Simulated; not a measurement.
**Polarisability and absorbance of two-dimensional VO2 (model structure)**

Wanted: the polarisability per area and the absorbance of a VO2 (model structure) sheet. The cell was made here by substitution or stacking, whether or not such a phase is known.

Calculated with an electronic-structure code; DFT, PBE+U, plane-wave PAW, default files, scalar-relativistic, independent-particle optical response without local fields.

**1. Starting point**

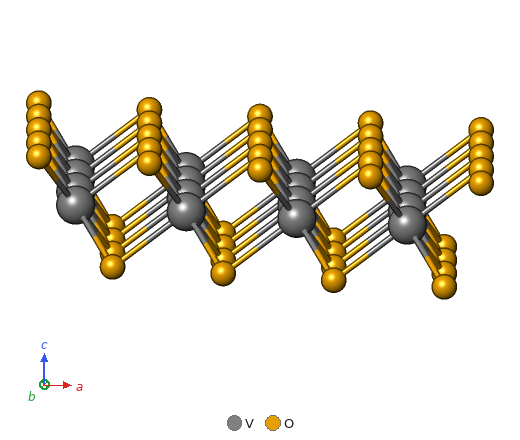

The starting structure, seen nearly edge on (vanadium grey, oxygen orange). 4×4×1 cells are drawn. Bonds to atoms that aren't drawn are left out. Some periodic images of atoms are drawn too.

The cell holds 3 atoms: 1 V and 2 O. Its edges and angles: a = 2.637 Å, b = 2.637 Å, c = 28.382 Å, α = 90.0°, β = 90.0°, γ = 120.0°. All S replaced by O in a single layer of VS2. Vacuum lies along c. The height across the vacuum is the one that the program set for its solve, not the one typed.

**2. Relaxation**

Spectra hang on bond lengths, so the cell is first brought to its minimum.

This step: DFT, PBE+U, plane-wave PAW, default files, scalar-relativistic, relaxation.

input.yaml

```yaml
crystal:
  lattice:
    - [2.63734981, 0.0, 0.0]
    - [-1.3186749, 2.28401193, 0.0]
    - [0.0, 0.0, 18.84047793]
  atoms:
    - { symbol: V, position: [0.33333333, 0.66666667, 0.5], spin: 2.0 }
    - { symbol: O, position: [0.0, 0.0, 0.56080425] }
    - { symbol: O, position: [0.66666667, 0.33333333, 0.43919575] }
  periodic: [true, true, false]
magnetization:
  spin_polarized: true
kpoints:
  mp_grid: { grid: [12, 12, 1] }
scf:
  occupations: { method: fermi_dirac, width: 0.05 }
hamiltonian:
  xc: pbe
  pseudopotentials: { kind: paw }
  hubbard: [{ species: V, l: d, u_eff: 3.25 }]
output:
  forces: true
  stress: true
relax:
  f_tol: 0.02
  max_steps: 50
  cell: {}
```

Started as:

```sh
$ dft run input.yaml --threads 4 --pin off --max-ram 8192MiB --backend cpu --events-out ev --progress --plain --runs-dir out
```

Numbers of over 12 decimals in the logs are rounded to 6 here.

The program printed:

```text
Warning: crystal.periodic: the lattice vector that does not repeat stood 0.000° off the slab's normal, 18.840 Å along it as the deck builds it. The run solves the slab on a vector along the normal, 28.382 Å long, with every atom where it was (on the deck's vector they left 16.55 Å outside them, and the widest stretch free of ions among them is 1.15 Å). A fractional position that the run reports is one of the run's ce [...]
crystal.periodic: the lattice vector that does not repeat stood 0.000° off the slab's normal, 18.840 Å along it as the deck builds it. The run solves the slab on a vector along the normal, 28.382 Å long, with every atom where it was (on the deck's vector they left 16.55 Å outside them, and the widest stretch free of ions among them is 1.15 Å). A fractional position that the run reports is one of the run's cell, which [...]
V: projections on atomic orbitals take those of the free atom [Ne] 3s2 3p6 3d3 4s2, of charge +0.00 (hamiltonian.pseudopotentials.projection_atoms); the dataset's partial waves leave at most 5.8e-7 of an orbital's norm unspanned inside its sphere
O: projections on atomic orbitals take those of the free atom [He] 2s2 2p4, of charge +0.00 (hamiltonian.pseudopotentials.projection_atoms); the dataset's partial waves leave at most 1.9e-8 of an orbital's norm unspanned inside its sphere
Engine: dft, x86_64-unknown-linux-gnu
Pseudopotentials: kind: paw
Pseudopotential: V, paw, valence charge 13, recommended cutoff 420 eV (normal), V.paw
Pseudopotential: O, paw, valence charge 6, recommended cutoff 420 eV (normal), O.paw
Functional definition: PBE
  parameter kappa = 0.804
  parameter beta = 0.066725
  exchange = pbe_x(kappa = kappa, mu = beta*pi^2/3)
  correlation = pbe_c(beta = beta)
Crystal: 3 atoms, lattice volume = 170.968 Å³
Basis set: ecut = 420 eV, 3425 PW (Γ), exchange–correlation on 36×36×384 points (8 copies of the dense FFT grid, shifted against one another)
Bands: 18, of which v1, the nominal top of the filled ones, is band 13 counted from 1 (12 counted from 0)
Symmetry: 12 space group operations
Space group: P-3m1 (ITA 164), of the structure as read, at distance tolerance 5.6e-5 Å
Magnetic group: BNS 164.85 (UNI 1315), of the structure as read, at distance tolerance 5.6e-5 Å
k-points: 19 of 144
Non-local potential: V, projectors of the file, l = 0: 3, l = 1: 2, l = 2: 3, l = 3: 1
Non-local potential: O, projectors of the file, l = 0: 2, l = 1: 2, l = 2: 1
PAW form: soft (Blöchl's): semilocal exchange-correlation on the pseudo side does not see the compensation charge
PAW one-centre angular grid: V, 590 points (default); XC on 64 Gauss nodes
PAW one-centre angular grid: O, 110 points (default); XC on 64 Gauss nodes
Initial density: superposition of atomic densities (neutral atoms: chi_scale 0, normalization atom)
Starting moments: Σ|m| = 2 μB on 1 of 3 sites
Initial wavefunctions: pseudopotential atomic-orbital guess
Functional: x = pbe(κ = 0.804, μ = 0.219515), c = pbe(β = 0.066725)
SCF iter   1: F=—  HF=-4047.995579 eV  |F-HF|=—  |Δ(HF+E_count)|=         —  Δρ=6.11e-2 (↑6.11e-2 ↓4.40e-2)  dr2=1.73e1  dr2_m=6.43e-1  M=1.000 μB ∫|m|=1.209 μB  β_m=0.30  ethr=3.10e-3  ⟨swp⟩=13.6  Hψ=6157  notcnv=0
preconditioner: auto → none  [metal: Δε(μ)=0.028 eV  Ē_g=14.175 eV  σ=0.050 eV  W_gap=0.14  n_scr=16 (ndim 8)  ℏωp=11.7 eV  f_vac=0.799  D(μ)=1.18/eV (n_scr^D=10)  sad-step TF]
SCF iter   2: F=—  HF=-4044.737393 eV  |F-HF|=—  |Δ(HF+E_count)|=    3.26e0  Δρ=1.51e-2 (↑1.33e-2 ↓1.51e-2)  dr2=5.29e-1  dr2_m=1.59e-1  M=1.000 μB ∫|m|=1.443 μB  β_m=0.30  ethr=3.10e-3  ⟨swp⟩=5.0  Hψ=2429  notcnv=0  defer=22
SCF iter   3: F=—  HF=-4044.722598 eV  |F-HF|=—  |Δ(HF+E_count)|=   1.48e-2  Δρ=1.03e-2 (↑9.88e-3 ↓1.03e-2)  dr2=1.78e-1  dr2_m=8.48e-2  M=1.000 μB ∫|m|=1.406 μB  β_m=0.30  ethr=2.11e-3  ⟨swp⟩=3.4  Hψ=1485  notcnv=0  defer=19
SCF iter   4: F=—  HF=-4044.760006 eV  |F-HF|=—  |Δ(HF+E_count)|=   3.74e-2  Δρ=6.33e-3 (↑6.33e-3 ↓6.10e-3)  dr2=2.43e-2  dr2_m=4.50e-2  M=1.000 μB ∫|m|=1.389 μB  β_m=0.30  ethr=7.14e-4  ⟨swp⟩=4.0  Hψ=1690  notcnv=0  defer=19
SCF iter   5: F=—  HF=-4044.796611 eV  |F-HF|=—  |Δ(HF+E_count)|=   3.66e-2  Δρ=4.55e-3 (↑3.74e-3 ↓4.55e-3)  dr2=9.40e-3  dr2_m=2.59e-2  M=1.000 μB ∫|m|=1.360 μB  β_m=0.30  ethr=9.73e-5  ⟨swp⟩=3.9  Hψ=1939  notcnv=0  defer=19
SCF iter   6: F=—  HF=-4044.812852 eV  |F-HF|=—  |Δ(HF+E_count)|=   1.62e-2  Δρ=3.24e-3 (↑3.07e-3 ↓3.24e-3)  dr2=4.67e-4  dr2_m=1.54e-2  M=1.000 μB ∫|m|=1.338 μB  β_m=0.30  ethr=3.76e-5  ⟨swp⟩=3.4  Hψ=1532  notcnv=0  defer=19
Mixer restart at iter 6: flushing history
spin-set hold released at iteration 6 (site moments contracting): the magnetisation degrees of freedom join the quasi-Newton model from the next iteration; the mixer history was flushed
SCF iter   7: F=—  HF=-4044.824575 eV  |F-HF|=—  |Δ(HF+E_count)|=   1.17e-2  Δρ=2.51e-3 (↑2.51e-3 ↓2.51e-3)  dr2=2.16e-4  dr2_m=9.69e-3  M=1.000 μB ∫|m|=1.318 μB  β_m=0.61  ethr=1.87e-6  ⟨swp⟩=3.0  Hψ=1378  notcnv=0  defer=19
SCF iter   8: F=—  HF=-4045.774335 eV  |F-HF|=—  |Δ(HF+E_count)|=         —  Δρ=1.97e-2 (↑1.97e-2 ↓3.25e-3)  dr2=1.47e-1  dr2_m=1.74e-1  M=1.000 μB ∫|m|=1.158 μB  β_m=1.00  ethr=8.65e-7  ⟨swp⟩=4.2  Hψ=1825  notcnv=0  defer=19
Mixer restart at iter 8: flushing history
SCF iter   9: F=—  HF=-4044.779781 eV  |F-HF|=—  |Δ(HF+E_count)|=   9.95e-1  Δρ=2.52e-3 (↑2.52e-3 ↓1.94e-3)  dr2=1.60e-2  dr2_m=5.03e-4  M=1.000 μB ∫|m|=1.147 μB  β_m=0.65  ethr=2.00e-4  ⟨swp⟩=4.1  Hψ=1743  notcnv=0  defer=20
SCF iter  10: F=—  HF=-4044.777685 eV  |F-HF|=—  |Δ(HF+E_count)|=   2.10e-3  Δρ=1.49e-3 (↑1.49e-3 ↓1.02e-3)  dr2=8.44e-3  dr2_m=1.82e-4  M=1.000 μB ∫|m|=1.158 μB  β_m=0.67  ethr=6.40e-5  ⟨swp⟩=3.1  Hψ=1988  notcnv=0  defer=18
SCF iter  11: F=—  HF=-4044.787498 eV  |F-HF|=—  |Δ(HF+E_count)|=   9.81e-3  Δρ=3.13e-3 (↑3.13e-3 ↓2.61e-3)  dr2=6.80e-2  dr2_m=2.21e-4  M=1.000 μB ∫|m|=1.149 μB  β_m=0.45  ethr=3.38e-5  ⟨swp⟩=3.1  Hψ=1673  notcnv=0  defer=18  recentre
Mixer restart at iter 11: flushing history
SCF iter  12: F=—  HF=-4045.372825 eV  |F-HF|=—  |Δ(HF+E_count)|=         —  Δρ=1.95e-2 (↑1.95e-2 ↓1.71e-3)  dr2=1.47e-1  dr2_m=1.64e-1  M=1.000 μB ∫|m|=1.193 μB  β_m=1.00  ethr=3.38e-5  ⟨swp⟩=3.7  Hψ=1873  notcnv=0  defer=18
Mixer restart at iter 12: flushing history
SCF iter  13: F=—  HF=-4044.854966 eV  |F-HF|=—  |Δ(HF+E_count)|=   5.18e-1  Δρ=2.47e-3 (↑1.93e-3 ↓2.47e-3)  dr2=4.43e-2  dr2_m=4.41e-4  M=1.000 μB ∫|m|=1.196 μB  β_m=0.45  ethr=2.00e-4  ⟨swp⟩=3.8  Hψ=1860  notcnv=0  defer=18
[...]
Σ components = -4046.113051   (vs F -4046.113051, Δ=0.00e0)
--- Forces (eV/Å), atoms counted from 1 ---
  atom   1  V      0.00000000     0.00000000     0.00000000
  atom   2  O      0.00077559     0.00044778    -0.00042265
  atom   3  O     -0.00077559    -0.00044778     0.00042265
  max |Σ_I F_I| component: 0.00e0 eV/Å
--- 2D stress c σ (N/m, compression-positive) ---
        0.014728      -0.008024      -0.000000
       -0.008024       0.023994       0.000000
       -0.000000       0.000000       0.000000
  P = ½ c Tr σ = 0.0194 N/m
--- Band table (eV; the first three rows and the last of 86) ---
  k-point 0 ↑: bands = [... 9 lower, -8.9701, -8.6209, -8.5205, -8.4758, -6.4623, -5.2787, -2.6834, -2.6049, ... 1 higher]
  k-point 1 ↑: bands = [... 9 lower, -9.2399, -8.8308, -8.7909, -8.0172, -6.3218, -5.2879, -2.8365, -2.6944, ... 1 higher]
  k-point 2 ↑: bands = [... 9 lower, -10.0622, -9.2961, -8.5340, -7.6850, -6.1103, -5.3091, -3.2726, -2.7802, ... 1 higher]
  k-point 42 ↓: bands = [... 9 lower, -10.1359, -10.1174, -9.1479, -4.8470, -4.8239, -4.2729, -2.5101, -2.3189, ... 1 higher]
  the weakly bound empty levels are not read free of the cell's end (hubbard_term)
Occupation matrices written to <dir>
--- The result so far, ahead of a search for a lower minimum behind the relaxation; the run's own can be another ---
--- Relaxed structure (16 steps of the walk, 16 accepted, 5 SCFs on fresh bases) ---
  F+E_penalty+E_count = -4046.11305123 eV   max|allowed force component| = 7.756e-4 eV/Å   (the final SCF, on the basis selected at the relaxed cell)
  cell:  # Å, volume = 216.0506 Å³
    - [2.919934, -0.080128, 0]
    - [-1.529360, 2.648929, 0]
    - [0, 0, 28.382325]
  atoms:
    - { symbol: V, position: [0.333333, 0.666667, 0.331905] }
    - { symbol: O, position: [-0.018462, -0.0092309, 0.365436] }
    - { symbol: O, position: [0.685128, 0.342564, 0.298374] }
--- Search for a lower minimum behind the relaxation: the rows below count on from the relaxation's ---
Stability of the state it starts from, as read at its close in the collinear treatment: not read negative (Ritz values of 1 − χ₀K, real part plus size of imaginary part, from 1.0 to 1.1, by its mixing steps under the symmetry group of the SCF that read it); its run was given moments
iter 1 solved again at ethr=1.29e-7 eV; its pass at ethr=3.10e-3 eV (dr2=3.22e-5 eV) is discarded
SCF iter   1: F=—  HF=-4046.113051 eV  |F-HF|=—  |Δ(HF+E_count)|=         —  Δρ=3.70e-7 (↑3.29e-7 ↓3.70e-7)  dr2=4.72e-10  dr2_m=2.27e-11  M=1.000 μB ∫|m|=1.211 μB  β_m=0.30  ethr=1.29e-7  ⟨swp⟩=6.1  Hψ=19694  notcnv=0
eigensolver tolerance schedule: the retry pair's looser diagonalisation over-reported the residual by 68360.95 of it (diagonalisation noise at an unbounded share of the residual, at the tolerance the schedule requests for it); recorded, not acted on — ethr = c·dr2/N_el stays at c = 1.0e-1
preconditioner: auto → none  [insulator: Δε(μ)=1.152 eV  Ē_g=11.025 eV  σ=0.050 eV  W_gap=1.00  n_scr=16 (ndim 8)  ℏωp=10.4 eV  f_vac=0.825  D(μ)=0.00/eV (n_scr^D=0)  ε∞_Penn≈1.9]
SCF iter   2: F=-4046.113051 eV  HF=-4046.113051 eV  |F-HF|=5.13e-8  |Δ(HF+E_count)|=   1.39e-7  Δρ=2.38e-7 (↑2.38e-7 ↓2.00e-7)  dr2=3.50e-10  dr2_m=1.45e-12  M=1.000 μB ∫|m|=1.211 μB  ethr=1.89e-12  ⟨swp⟩=6.6  Hψ=6539  notcnv=0
SCF 1 converged in 2 iterations: F = -4046.113051 eV  dr2 = 3.50e-10
iter 1 solved again at ethr=1.38e-12 eV; its pass at ethr=4.00e-6 eV (dr2=3.46e-10 eV) is discarded
SCF iter   1: F=—  HF=-4046.113051 eV  |F-HF|=—  |Δ(HF+E_count)|=         —  Δρ=2.36e-7 (↑2.36e-7 ↓1.98e-7)  dr2=3.45e-10  dr2_m=1.47e-12  M=1.000 μB ∫|m|=1.211 μB  ethr=1.38e-12  ⟨swp⟩=1.9  Hψ=19284  notcnv=0
SCF iter   2: F=—  HF=-4046.113048 eV  |F-HF|=—  |Δ(HF+E_count)|=   3.00e-6  Δρ=5.94e-5 (↑5.94e-5 ↓2.31e-5)  dr2=5.66e-6  dr2_m=9.64e-7  M=1.000 μB ∫|m|=1.211 μB  ethr=4.00e-6  ⟨swp⟩=1.0  Hψ=12340  notcnv=0
SCF iter   3: F=—  HF=-4046.113050 eV  |F-HF|=—  |Δ(HF+E_count)|=   1.90e-6  Δρ=8.71e-6 (↑8.71e-6 ↓2.99e-6)  dr2=8.91e-8  dr2_m=3.76e-8  M=1.000 μB ∫|m|=1.211 μB  ethr=4.00e-10  ⟨swp⟩=2.7  Hψ=7686  notcnv=0
SCF iter   4: F=-4046.113051 eV  HF=-4046.113051 eV  |F-HF|=4.67e-10  |Δ(HF+E_count)|=   1.15e-6  Δρ=6.22e-7 (↑6.22e-7 ↓4.41e-7)  dr2=1.28e-10  dr2_m=4.96e-10  M=1.000 μB ∫|m|=1.210 μB  ethr=4.00e-10  ⟨swp⟩=1.0  Hψ=5985  notcnv=0
a single-point calculation of the run's input, under the relaxation's own `scf.mixing.negative_modes` where the relaxation goes by `scf.lower_state_search: light` itself or types `scf.max_iter`, was made at the relaxed geometry, from the density of the relaxation's final state, in 6 SCF iterations in all. It converged +0.0 meV from the relaxation's final energy, with moments (0.83, -0.05, -0.05 Bohr magnetons, atom by atom), which does not count as lower, and the relaxation's result stands. No further magnetic order was relaxed to its end, and one can end lower (see `relax.adjacent_minimum`).
SCF converged after 6 iterations
Magnetization: 1.0000 μB (13.0000 up, 12.0000 down)
Absolute magnetization: 1.2107 μB (∫|ρ↑−ρ↓|, with the PAW one-centre terms)
Spin contamination: 0.0134 ħ² per cell (⟨S²⟩ above its minimum at these occupations)
Per-site moments (μB) at R_I (Å): [(0.832726, 0.772600), (-0.046251, 0.772600), (-0.046251, 0.772600)]
Free energy (F): -4046.113051 eV
Harris-Foulkes:  -4046.113051 eV  (|F-HF|=7.65e-8)
Internal energy: -4046.113051 eV  (E = F + TS)
E sigma→0 (E₀):  -4046.113051 eV
Entropy (-TS):   -0.000000 eV (-0.000 meV/atom)
Fermi energy:    -6.982079 eV
--- Per-component energies (eV) ---
  E_band       = -659.834286
  E_kinetic    = 683.236022
  E_local      = -47617.012968  (includes V_loc(G=0)·N_el)
  E_nonlocal   = 45.508481
  E_hartree    = 23421.929869
  E_xc         = -277.428762
  E_vxc        = -352.773778  (∫ρ·V_xc dr)
  E_hubbard    = 2.577359  (on-site DFT+U / exact-exchange correction)
  E_vhub       = 0.042156  (the Hubbard potential's part of the band-sum identity)
  E_paw        = -1425.100268  (= ΣΔE_a)
  E_vpaw       = -262.699278  (= ΣTr[D̂ρ^β])
  E_aug_tail   = 0.005116  (compensation charges beyond the density's cutoff)
  E_ewald      = 21120.172100
  E_smearing   = -0.000000  (= −TS)
  E_closure    = -0.000000  (closes the sum)
  Σ components = -4046.113051   (vs F -4046.113051, Δ=0.00e0)
--- Forces (eV/Å), atoms counted from 1 ---
  atom   1  V      0.00000000     0.00000000     0.00000000
  atom   2  O      0.00077559     0.00044778    -0.00042265
  atom   3  O     -0.00077559    -0.00044778     0.00042265
  max |Σ_I F_I| component: 0.00e0 eV/Å
--- 2D stress c σ (N/m, compression-positive) ---
        0.014728      -0.008024      -0.000000
       -0.008024       0.023994       0.000000
       -0.000000       0.000000       0.000000
  P = ½ c Tr σ = 0.0194 N/m
--- Band table (eV; the first three rows and the last of 86) ---
  k-point 0 ↑: bands = [... 9 lower, -8.9701, -8.6209, -8.5205, -8.4758, -6.4623, -5.2787, -2.6834, -2.6049, ... 1 higher]
  k-point 1 ↑: bands = [... 9 lower, -9.2399, -8.8308, -8.7909, -8.0172, -6.3218, -5.2879, -2.8365, -2.6944, ... 1 higher]
  k-point 2 ↑: bands = [... 9 lower, -10.0622, -9.2961, -8.5340, -7.6850, -6.1103, -5.3091, -3.2726, -2.7802, ... 1 higher]
  k-point 42 ↓: bands = [... 9 lower, -10.1359, -10.1174, -9.1479, -4.8470, -4.8239, -4.2729, -2.5101, -2.3189, ... 1 higher]
  the weakly bound empty levels are not read free of the cell's end (hubbard_term)
--- Relaxed structure (16 steps of the walk, 16 accepted, 5 SCFs on fresh bases) ---
  F+E_penalty+E_count = -4046.11305123 eV   max|allowed force component| = 7.756e-4 eV/Å   (the final SCF, on the basis selected at the relaxed cell)
  cell:  # Å, volume = 216.0506 Å³
    - [2.919934, -0.080128, 0]
    - [-1.529360, 2.648929, 0]
    - [0, 0, 28.382325]
  atoms:
    - { symbol: V, position: [0.333333, 0.666667, 0.331905] }
    - { symbol: O, position: [-0.018462, -0.0092309, 0.365436] }
    - { symbol: O, position: [0.685128, 0.342564, 0.298374] }
```

The job ended after 2.3 min (4 threads of AMD EPYC 7R13 (Zen 3), shared host; peak memory 1.5 GiB; 8.5 min of CPU time).

With the open boundary the program solves in a cell lengthened to 28.4 Å along the normal; volumes below are of that cell.

The steps of the relaxation:

| step | energy less that of the first step (eV) | largest force component (eV/Å) | volume (Å³) |
| --- | --- | --- | --- |
| 1 | 0.0000 | 0.7080 | 170.97 |
| 2 | -0.6194 | 0.1602 | 188.04 |
| 3 | -0.7792 | 0.0776 | 201.59 |
| 4 | -0.7843 | 0.0475 | 204.82 |
| 5 | -0.7842 | 0.0323 | 205.40 |
| 6 | -0.7842 | 0.0000 | 205.47 |
| 7* | -1.0503 | 0.1670 | 205.47 |
| 8 | -1.0991 | 0.1891 | 216.75 |
| 9 | -1.1009 | 0.0061 | 216.87 |
| 10* | -1.1135 | 0.0067 | 216.87 |
| 11 | -1.1134 | 0.0002 | 217.13 |
| 12* | -1.1135 | 0.0002 | 217.13 |
| 13 | -1.1737 | 0.6065 | 217.13 |
| 14 | -1.2149 | 0.4899 | 216.29 |
| 15 | -1.2605 | 0.1622 | 215.17 |
| 16 | -1.2636 | 0.0950 | 216.65 |
| 17 | -1.2648 | 0.0510 | 215.79 |
| 18 | -1.2650 | 0.0016 | 215.93 |
| 19* | -1.2661 | 0.0018 | 215.93 |
| 20 | -1.2661 | 0.0008 | 216.05 |
| 21* | -1.2661 | 0.0008 | 216.05 |
| 21* | -1.2661 | 0.0008 | 216.05 |

Relaxation steps marked * repeat the geometry before them on a plane-wave basis chosen anew for their cell, so energy and pressure can jump there.

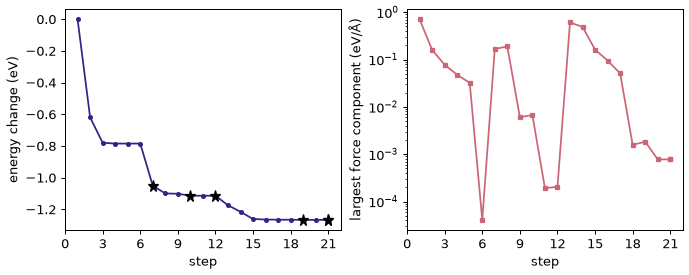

Energy and largest force along the relaxation. Stars mark steps on a basis chosen anew.

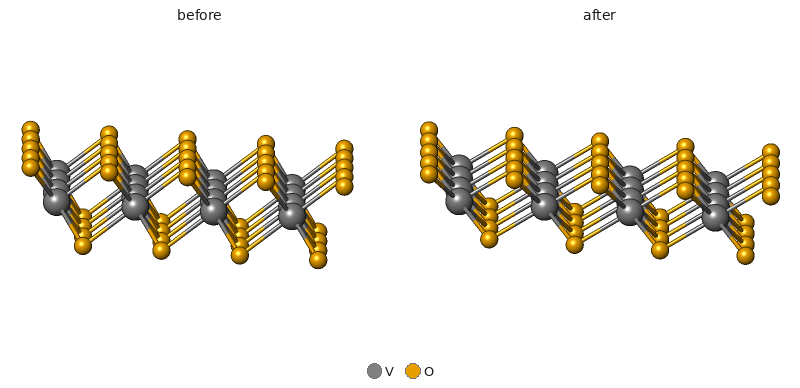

Before and after, at one scale. Bonds to atoms that aren't drawn are left out.

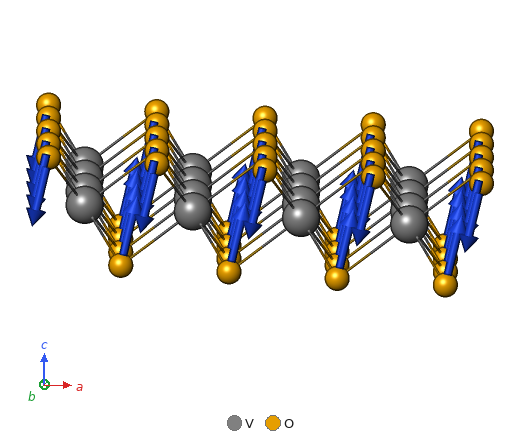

Displacements in the relaxation, exaggerated, measured against the changing cell; the longest in the cell stands for 0.20 Å. Bonds to atoms that aren't drawn are left out. 4×4×1 cells are drawn. Some periodic images of atoms are drawn too.

| cell as run | before | after | change |
| --- | --- | --- | --- |
| a (Å) | 2.637 | 2.921 | +10.8 % |
| b (Å) | 2.637 | 3.059 | +16.0 % |
| γ (°) | 120.00 | 121.57 | +1.3 % |

The atoms that moved most (Å, along periodic axes as changes of fractional coordinates times the final cell, across vacuum about the mean position):

| atom | dx | dy | dz | length |
| --- | --- | --- | --- | --- |
| O3 | 0.040 | 0.023 | 0.194 | 0.199 |
| O2 | -0.040 | -0.023 | -0.194 | 0.199 |

The relaxed structure:

```xyz
3
Lattice="2.9199 -0.0801 0.0000 -1.5294 2.6489 0.0000 0.0000 0.0000 28.3823" Properties=species:S:1:pos:R:3
V    -0.0463    1.7392    9.4202
O    -0.0398   -0.0230   10.3719
O     1.4766    0.8525    8.4686
```

The relaxation ends with a largest force component of 7.8e-4 eV/Å.

[end of part 1 of 2]

[Logs are printed without paths, hosts, clocks, repeated set-up lines and the standing remarks that a program may print on its own settings, such as how far it seeks lower states.]

[Hosts, paths, dates, database ids (printed as entryN), source tags and the programs' standing remarks are cut or masked in the printed files.]
